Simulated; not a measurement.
# Mo vacancy in Na₂MoO₄: how the atoms around it move

A Mo vacancy in Na₂MoO₄, a crystal with space group Fd3̄m: charge state −3, in a supercell of 55 atoms whose total spin moment was set to 1 μB. The atoms were relaxed with PBEsol.

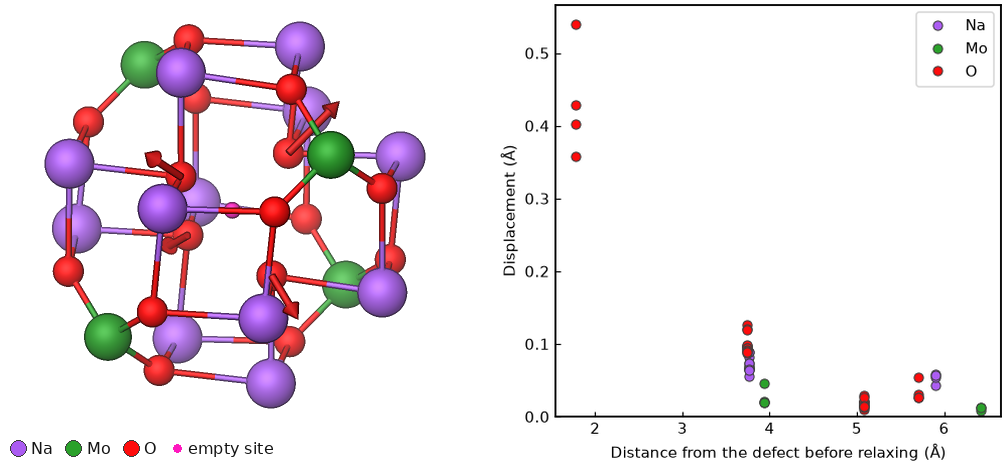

Left: the surroundings of the defect before relaxing, with arrows 3 times as long as the displacements. Right: how far each atom moves.

The nearest neighbours of the empty site are four O. Their distance from it grows from 1.77 to 2.21 Å on average. They don't all do so alike: afterwards they lie between 2.13 and 2.31 Å away. The largest displacement is 0.54 Å; beyond 4.5 Å, half the shortest distance between a defect and its periodic image, no atom moves by more than 0.06 Å.

The run (relaxation of atoms, PBEsol, spin-polarised, Na16Mo7O32, 55 atoms, charge -3, k-mesh 1×1×1, cutoff 420 eV) took 2.1 min on 8 threads of Arm Neoverse V2, shared host.
